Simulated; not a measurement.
# Sb: biaxial against axial strain, part 2 of 3

This session takes Sb and sets out to strain the cell in the xy plane and along z independently.

DFT PBE, scalar-relativistic, plane waves, PAW.

**16. p = -0.015, q = 0.030**

Input file input.yaml:

```yaml
crystal:
  lattice:
    - [2.118341327, 1.2230249354, 3.85632]
    - [-2.118341327, 1.2230249354, 3.85632]
    - [0.0, -2.4460498707, 3.85632]
  atoms:
    - { symbol: Sb, position: [0.23364, 0.23364, 0.23364] }
    - { symbol: Sb, position: [0.76636, 0.76636, 0.76636] }
basis:
  ecutwfc: 420
kpoints:
  mp_grid: { grid: [12, 12, 12] }
hamiltonian:
  xc: pbe
scf:
  occupations: { method: gaussian, width: 0.15 }
output:
  forces: true
  stress: true
  eigenvalues: true
  write_density: true
  write_potential: true
  elf: true
  volumetric_format: npy
```

The run is started by

```
> dft run input.yaml --threads 1 --pin off --max-ram 2560MiB --backend cpu --events-out ev --progress --plain --runs-dir out
```

Log, shortened:

```text
[...]
SCF converged after 7 iterations
Free energy (F): -12968.933068 eV
[...]
E sigma→0 (E₀):  -12968.931208 eV
Entropy (-TS):   -0.003719 eV (-1.860 meV/atom)
Fermi energy:    10.222459 eV
[...]
--- Forces (eV/Å), atoms counted from 1 ---
  atom   1  Sb     0.00000000     0.00000000     0.18485001
  atom   2  Sb    -0.00000000    -0.00000000    -0.18485001
[...]
--- Stress (GPa, compression-positive) ---
        4.056512       0.000000      -0.000000
        0.000000       4.056512      -0.000000
       -0.000000      -0.000000       2.181718
  P = ⅓ Tr σ = 3.4316 GPa (34.316 kbar)
--- Band table (eV; the first three rows and the last of 189) ---
  k-point 0: bands = ["-19.2543", "-19.2543", "-19.1620", "-19.1620", "-19.1437", "-19.0463", "-19.0463", "-19.0408", "-18.9624", "-18.9624", "-2.5855", "5.3568", "7.8154", "8.5769", "8.5769", "12.3131", "12.9113", "12.9113", "15.4545"]
[...]
```

It took 14 s on 1 thread of Arm Neoverse V2, shared host; peak memory 0.42 GiB.

The maps below are laid out on this run's own conventional cell (a, b, c = 4.237, 4.237, 11.569 Å).

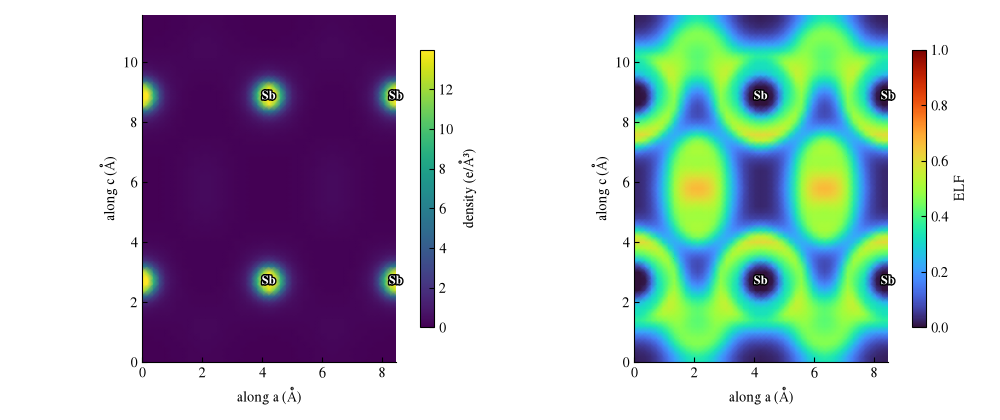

Density (left) and ELF (right) in a lattice plane of the grid's cell (edges 4.24 and 11.57 Å, at 0.000 of the third edge), which holds Sb. Only atoms in the plane are labelled; the density scale stops at 13.99 e/Å³. Both are smooth fields of the valence electrons: close to the nuclei they are not physical.

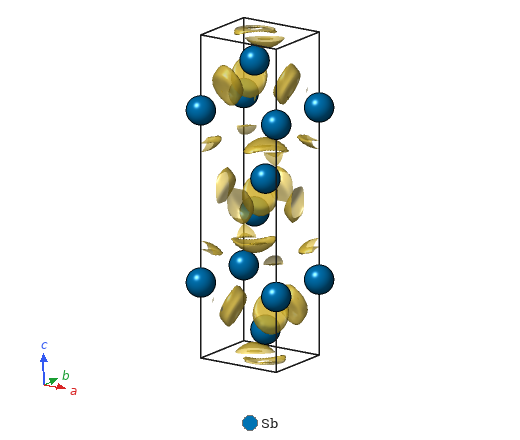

Surface of ELF = 0.55, drawn in one cell.

Maxima of ELF outside the ion cores: 0.67 on the Sb–Sb line, 1.4 Å from Sb; 0.61 beside Sb, off the lines to its neighbours, 1.4 Å from Sb.

**17. At p = 0.000, q = -0.015**

Input file input.yaml:

```yaml
crystal:
  lattice:
    - [2.150600332, 1.2416496806, 3.68784]
    - [-2.150600332, 1.2416496806, 3.68784]
    - [0.0, -2.4832993611, 3.68784]
  atoms:
    - { symbol: Sb, position: [0.23364, 0.23364, 0.23364] }
    - { symbol: Sb, position: [0.76636, 0.76636, 0.76636] }
basis:
  ecutwfc: 420
kpoints:
  mp_grid: { grid: [12, 12, 12] }
hamiltonian:
  xc: pbe
scf:
  occupations: { method: gaussian, width: 0.15 }
output:
  forces: true
  stress: true
  eigenvalues: true
```

The run is started by

```
> dft run input.yaml --threads 1 --pin off --max-ram 2560MiB --backend cpu --events-out ev --progress --plain --runs-dir out
```

Log, shortened:

```text
[...]
SCF converged after 7 iterations
Free energy (F): -12968.928965 eV
[...]
E sigma→0 (E₀):  -12968.928161 eV
Entropy (-TS):   -0.001608 eV (-0.804 meV/atom)
Fermi energy:    10.392674 eV
[...]
--- Forces (eV/Å), atoms counted from 1 ---
  atom   1  Sb     0.00000000     0.00000000     0.31710587
  atom   2  Sb     0.00000000    -0.00000000    -0.31710587
[...]
--- Stress (GPa, compression-positive) ---
        3.999807      -0.000000       0.000000
        0.000000       3.999807      -0.000000
        0.000000      -0.000000       3.924998
  P = ⅓ Tr σ = 3.9749 GPa (39.749 kbar)
--- Band table (eV; the first three rows and the last of 189) ---
  k-point 0: bands = ["-19.0659", "-19.0659", "-18.9730", "-18.9730", "-18.9452", "-18.8511", "-18.8511", "-18.8454", "-18.7652", "-18.7652", "-2.4611", "5.7539", "8.4301", "8.5274", "8.5274", "12.5467", "13.1814", "13.1814", "15.4791"]
[...]
```

Run time: 9.1 s. Hardware: 1 thread of Arm Neoverse V2, shared host; peak memory 0.42 GiB.

**18. p = 0.000, q = 0.015**

Edit input.yaml of step 17 so:

```diff
@@ -2,5 +2,5 @@
   lattice:
-    - [2.150600332, 1.2416496806, 3.68784]
-    - [-2.150600332, 1.2416496806, 3.68784]
-    - [0.0, -2.4832993611, 3.68784]
+    - [2.150600332, 1.2416496806, 3.80016]
+    - [-2.150600332, 1.2416496806, 3.80016]
+    - [0.0, -2.4832993611, 3.80016]
   atoms:
```

The run is started by

```
> dft run input.yaml --threads 1 --pin off --max-ram 2560MiB --backend cpu --events-out ev --progress --plain --runs-dir out
```

Log, shortened:

```text
[...]
SCF converged after 6 iterations
Free energy (F): -12968.960283 eV
[...]
E sigma→0 (E₀):  -12968.959247 eV
Entropy (-TS):   -0.002071 eV (-1.036 meV/atom)
Fermi energy:    9.978842 eV
[...]
--- Forces (eV/Å), atoms counted from 1 ---
  atom   1  Sb     0.00000000     0.00000000     0.11999012
  atom   2  Sb     0.00000000    -0.00000000    -0.11999012
[...]
--- Stress (GPa, compression-positive) ---
        2.571967      -0.000000      -0.000000
        0.000000       2.571967      -0.000000
        0.000000      -0.000000       1.710394
  P = ⅓ Tr σ = 2.2848 GPa (22.848 kbar)
--- Band table (eV; the first three rows and the last of 189) ---
  k-point 0: bands = ["-19.4692", "-19.4692", "-19.3835", "-19.3835", "-19.3609", "-19.2736", "-19.2736", "-19.2670", "-19.1933", "-19.1933", "-2.6939", "5.0962", "7.8292", "8.2408", "8.2408", "12.0588", "12.6526", "12.6526", "15.1726"]
[...]
```

It took 10 s on 1 thread of Arm Neoverse V2, shared host; peak memory 0.43 GiB.

**19. p = 0.015, q = -0.030**

Edit input.yaml of step 18 so:

```diff
@@ -2,5 +2,5 @@
   lattice:
-    - [2.150600332, 1.2416496806, 3.80016]
-    - [-2.150600332, 1.2416496806, 3.80016]
-    - [0.0, -2.4832993611, 3.80016]
+    - [2.182859337, 1.2602744258, 3.63168]
+    - [-2.182859337, 1.2602744258, 3.63168]
+    - [0.0, -2.5205488516, 3.63168]
   atoms:
```

The run is started by

```
> dft run input.yaml --threads 1 --pin off --max-ram 2560MiB --backend cpu --events-out ev --progress --plain --runs-dir out
```

Log, shortened:

```text
[...]
SCF converged after 6 iterations
Free energy (F): -12968.942234 eV
[...]
E sigma→0 (E₀):  -12968.941325 eV
Entropy (-TS):   -0.001817 eV (-0.909 meV/atom)
Fermi energy:    10.074851 eV
[...]
--- Forces (eV/Å), atoms counted from 1 ---
  atom   1  Sb     0.00000000    -0.00000000     0.27543444
  atom   2  Sb     0.00000000     0.00000000    -0.27543444
[...]
--- Stress (GPa, compression-positive) ---
        2.323265      -0.000000       0.000000
        0.000000       2.323265      -0.000000
        0.000000      -0.000000       3.660389
  P = ⅓ Tr σ = 2.7690 GPa (27.690 kbar)
--- Band table (eV; the first three rows and the last of 189) ---
  k-point 0: bands = ["-19.2685", "-19.2685", "-19.1823", "-19.1823", "-19.1513", "-19.0672", "-19.0672", "-19.0615", "-18.9857", "-18.9857", "-2.5604", "5.4619", "8.2208", "8.2208", "8.4551", "12.3326", "12.9553", "12.9553", "15.1382"]
[...]
```

It took 9.9 s on 1 thread of Arm Neoverse V2, shared host; peak memory 0.43 GiB.

**20. p = 0.015, q = 0.000**

Edit input.yaml of step 19 so:

```diff
@@ -2,5 +2,5 @@
   lattice:
-    - [2.182859337, 1.2602744258, 3.63168]
-    - [-2.182859337, 1.2602744258, 3.63168]
-    - [0.0, -2.5205488516, 3.63168]
+    - [2.182859337, 1.2602744258, 3.744]
+    - [-2.182859337, 1.2602744258, 3.744]
+    - [0.0, -2.5205488516, 3.744]
   atoms:
```

The run is started by

```
> dft run input.yaml --threads 1 --pin off --max-ram 2560MiB --backend cpu --events-out ev --progress --plain --runs-dir out
```

Log, shortened:

```text
[...]
SCF converged after 6 iterations
Free energy (F): -12968.971811 eV
[...]
E sigma→0 (E₀):  -12968.971037 eV
Entropy (-TS):   -0.001547 eV (-0.774 meV/atom)
Fermi energy:    9.676675 eV
[...]
--- Forces (eV/Å), atoms counted from 1 ---
  atom   1  Sb     0.00000000    -0.00000000     0.09102755
  atom   2  Sb    -0.00000000     0.00000000    -0.09102755
[...]
--- Stress (GPa, compression-positive) ---
        1.044129      -0.000000      -0.000000
        0.000000       1.044129      -0.000000
        0.000000      -0.000000       1.494845
  P = ⅓ Tr σ = 1.1944 GPa (11.944 kbar)
--- Band table (eV; the first three rows and the last of 189) ---
  k-point 0: bands = ["-19.6749", "-19.6749", "-19.5952", "-19.5952", "-19.5696", "-19.4912", "-19.4912", "-19.4846", "-19.4148", "-19.4148", "-2.7962", "4.8252", "7.8473", "7.9287", "7.9287", "11.8278", "12.4169", "12.4169", "14.8285"]
[...]
```

It took 10 s on 1 thread of Arm Neoverse V2, shared host; peak memory 0.43 GiB.

**21. p = 0.015, q = 0.030**

Edit input.yaml of step 20 so:

```diff
@@ -2,5 +2,5 @@
   lattice:
-    - [2.182859337, 1.2602744258, 3.744]
-    - [-2.182859337, 1.2602744258, 3.744]
-    - [0.0, -2.5205488516, 3.744]
+    - [2.182859337, 1.2602744258, 3.85632]
+    - [-2.182859337, 1.2602744258, 3.85632]
+    - [0.0, -2.5205488516, 3.85632]
   atoms:
```

The run is started by

```
> dft run input.yaml --threads 1 --pin off --max-ram 2560MiB --backend cpu --events-out ev --progress --plain --runs-dir out
```

Log, shortened:

```text
[...]
SCF converged after 7 iterations
Free energy (F): -12968.977853 eV
[...]
E sigma→0 (E₀):  -12968.976954 eV
Entropy (-TS):   -0.001798 eV (-0.899 meV/atom)
Fermi energy:    9.288227 eV
[...]
--- Forces (eV/Å), atoms counted from 1 ---
  atom   1  Sb     0.00000000     0.00000000    -0.10443887
  atom   2  Sb    -0.00000000    -0.00000000     0.10443887
[...]
--- Stress (GPa, compression-positive) ---
       -0.033969       0.000000      -0.000000
        0.000000      -0.033969      -0.000000
       -0.000000      -0.000000      -0.404714
  P = ⅓ Tr σ = -0.1576 GPa (-1.576 kbar)
--- Band table (eV; the first three rows and the last of 189) ---
  k-point 0: bands = ["-20.0587", "-20.0587", "-19.9853", "-19.9853", "-19.9642", "-19.8914", "-19.8914", "-19.8843", "-19.8200", "-19.8200", "-3.0174", "4.2119", "7.2833", "7.6586", "7.6586", "11.3700", "11.9116", "11.9116", "14.5425"]
[...]
```

Wall time 12 s (1 thread of Arm Neoverse V2, shared host); peak memory 0.44 GiB.

**22. p = 0.030, q = -0.015**

Edit input.yaml of step 21 so:

```diff
@@ -2,5 +2,5 @@
   lattice:
-    - [2.182859337, 1.2602744258, 3.85632]
-    - [-2.182859337, 1.2602744258, 3.85632]
-    - [0.0, -2.5205488516, 3.85632]
+    - [2.2151183419, 1.278899171, 3.68784]
+    - [-2.2151183419, 1.278899171, 3.68784]
+    - [0.0, -2.557798342, 3.68784]
   atoms:
```

The run is started by

```
> dft run input.yaml --threads 1 --pin off --max-ram 2560MiB --backend cpu --events-out ev --progress --plain --runs-dir out
```

Log, shortened:

```text
[...]
SCF converged after 6 iterations
Free energy (F): -12968.967042 eV
[...]
E sigma→0 (E₀):  -12968.966160 eV
Entropy (-TS):   -0.001764 eV (-0.882 meV/atom)
Fermi energy:    9.379795 eV
[...]
--- Forces (eV/Å), atoms counted from 1 ---
  atom   1  Sb    -0.00000000     0.00000000     0.07228149
  atom   2  Sb     0.00000000    -0.00000000    -0.07228149
[...]
--- Stress (GPa, compression-positive) ---
       -0.384133       0.000000       0.000000
        0.000000      -0.384133       0.000000
        0.000000      -0.000000       1.380936
  P = ⅓ Tr σ = 0.2042 GPa (2.042 kbar)
--- Band table (eV; the first three rows and the last of 189) ---
  k-point 0: bands = ["-19.8692", "-19.8692", "-19.7954", "-19.7954", "-19.7669", "-19.6970", "-19.6970", "-19.6905", "-19.6245", "-19.6245", "-2.8913", "4.5482", "7.6404", "7.6404", "7.8684", "11.6152", "12.2039", "12.2039", "14.5049"]
[...]
```

Wall time 11 s (1 thread of Arm Neoverse V2, shared host); peak memory 0.43 GiB.

**23. p = 0.030, q = 0.015**

Edit input.yaml of step 22 so:

```diff
@@ -2,5 +2,5 @@
   lattice:
-    - [2.2151183419, 1.278899171, 3.68784]
-    - [-2.2151183419, 1.278899171, 3.68784]
-    - [0.0, -2.557798342, 3.68784]
+    - [2.2151183419, 1.278899171, 3.80016]
+    - [-2.2151183419, 1.278899171, 3.80016]
+    - [0.0, -2.557798342, 3.80016]
   atoms:
```

The run is started by

```
> dft run input.yaml --threads 1 --pin off --max-ram 2560MiB --backend cpu --events-out ev --progress --plain --runs-dir out
```

Log, shortened:

```text
[...]
SCF converged after 6 iterations
Free energy (F): -12968.972258 eV
[...]
E sigma→0 (E₀):  -12968.971466 eV
Entropy (-TS):   -0.001584 eV (-0.792 meV/atom)
Fermi energy:    8.999225 eV
[...]
--- Forces (eV/Å), atoms counted from 1 ---
  atom   1  Sb    -0.00000000     0.00000000    -0.10861775
  atom   2  Sb     0.00000000     0.00000000     0.10861775
[...]
--- Stress (GPa, compression-positive) ---
       -1.350456       0.000000      -0.000000
        0.000000      -1.350456       0.000000
       -0.000000       0.000000      -0.467771
  P = ⅓ Tr σ = -1.0562 GPa (-10.562 kbar)
--- Band table (eV; the first three rows and the last of 189) ---
  k-point 0: bands = ["-20.2557", "-20.2557", "-20.1877", "-20.1877", "-20.1639", "-20.0987", "-20.0987", "-20.0916", "-20.0307", "-20.0307", "-3.1158", "3.9528", "7.2977", "7.3649", "7.3649", "11.1429", "11.6892", "11.6892", "14.2162"]
[...]
```

Run time: 12 s. Hardware: 1 thread of Arm Neoverse V2, shared host; peak memory 0.43 GiB.

**24. Point p = -0.015, q = -0.015**

Edit input.yaml of step 23 so:

```diff
@@ -2,5 +2,5 @@
   lattice:
-    - [2.2151183419, 1.278899171, 3.80016]
-    - [-2.2151183419, 1.278899171, 3.80016]
-    - [0.0, -2.557798342, 3.80016]
+    - [2.118341327, 1.2230249354, 3.68784]
+    - [-2.118341327, 1.2230249354, 3.68784]
+    - [0.0, -2.4460498707, 3.68784]
   atoms:
@@ -20 +20,5 @@
   eigenvalues: true
+  write_density: true
+  write_potential: true
+  elf: true
+  volumetric_format: npy
```

The run is started by

```
> dft run input.yaml --threads 1 --pin off --max-ram 2560MiB --backend cpu --events-out ev --progress --plain --runs-dir out
```

Log, shortened:

```text
[...]
SCF converged after 7 iterations
Free energy (F): -12968.870726 eV
[...]
E sigma→0 (E₀):  -12968.869677 eV
Entropy (-TS):   -0.002098 eV (-1.049 meV/atom)
Fermi energy:    10.929405 eV
[...]
--- Forces (eV/Å), atoms counted from 1 ---
  atom   1  Sb     0.00000000     0.00000000     0.47524368
  atom   2  Sb     0.00000000    -0.00000000    -0.47524368
[...]
--- Stress (GPa, compression-positive) ---
        6.666002      -0.000000       0.000000
       -0.000000       6.666002      -0.000000
       -0.000000      -0.000000       5.580055
  P = ⅓ Tr σ = 6.3040 GPa (63.040 kbar)
--- Band table (eV; the first three rows and the last of 189) ---
  k-point 0: bands = ["-18.6425", "-18.6425", "-18.5385", "-18.5385", "-18.5115", "-18.4029", "-18.4029", "-18.3977", "-18.3095", "-18.3095", "-2.2338", "6.3868", "8.7220", "9.0087", "9.0087", "13.0351", "13.7037", "13.7037", "16.0032"]
[...]
```

Run time: 14 s. Hardware: 1 thread of Arm Neoverse V2, shared host; peak memory 0.42 GiB.

The maps below are laid out on this run's own conventional cell (a, b, c = 4.237, 4.237, 11.064 Å).

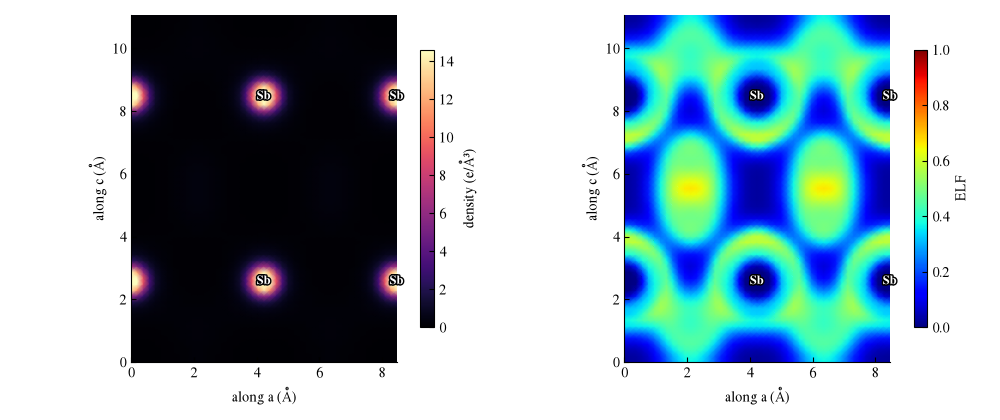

Density (left) and ELF (right) in a lattice plane of the grid's cell (edges 4.24 and 11.06 Å, at 0.000 of the third edge), which holds Sb. Only atoms in the plane are labelled; the density scale stops at 14.60 e/Å³. Both are smooth fields of the valence electrons: close to the nuclei they are not physical.

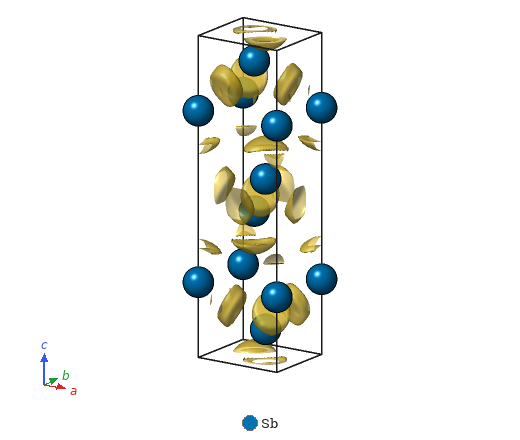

Surface of ELF = 0.54, drawn in one cell.

Maxima of ELF outside the ion cores: 0.67 on the Sb–Sb line, 1.4 Å from Sb; 0.60 beside Sb, off the lines to its neighbours, 1.3 Å from Sb.

**25. p = -0.015, q = 0.015**

Input file input.yaml:

```yaml
crystal:
  lattice:
    - [2.118341327, 1.2230249354, 3.80016]
    - [-2.118341327, 1.2230249354, 3.80016]
    - [0.0, -2.4460498707, 3.80016]
  atoms:
    - { symbol: Sb, position: [0.23364, 0.23364, 0.23364] }
    - { symbol: Sb, position: [0.76636, 0.76636, 0.76636] }
basis:
  ecutwfc: 420
kpoints:
  mp_grid: { grid: [12, 12, 12] }
hamiltonian:
  xc: pbe
scf:
  occupations: { method: gaussian, width: 0.15 }
output:
  forces: true
  stress: true
  eigenvalues: true
```

The run is started by

```
> dft run input.yaml --threads 1 --pin off --max-ram 2560MiB --backend cpu --events-out ev --progress --plain --runs-dir out
```

Log, shortened:

```text
[...]
SCF converged after 7 iterations
Free energy (F): -12968.918367 eV
[...]
E sigma→0 (E₀):  -12968.916822 eV
Entropy (-TS):   -0.003090 eV (-1.545 meV/atom)
Fermi energy:    10.463272 eV
[...]
--- Forces (eV/Å), atoms counted from 1 ---
  atom   1  Sb     0.00000000     0.00000000     0.28256862
  atom   2  Sb     0.00000000    -0.00000000    -0.28256862
[...]
--- Stress (GPa, compression-positive) ---
        4.877347       0.000000       0.000000
       -0.000000       4.877347      -0.000000
        0.000000      -0.000000       3.228540
  P = ⅓ Tr σ = 4.3277 GPa (43.277 kbar)
--- Band table (eV; the first three rows and the last of 189) ---
  k-point 0: bands = ["-19.0557", "-19.0557", "-18.9597", "-18.9597", "-18.9386", "-18.8376", "-18.8376", "-18.8319", "-18.7505", "-18.7505", "-2.4718", "5.6934", "8.1058", "8.7156", "8.7156", "12.5413", "13.1673", "13.1673", "15.6827"]
[...]
```

Wall time 11 s (1 thread of Arm Neoverse V2, shared host); peak memory 0.42 GiB.

(Part 2 of 3 ends here.)
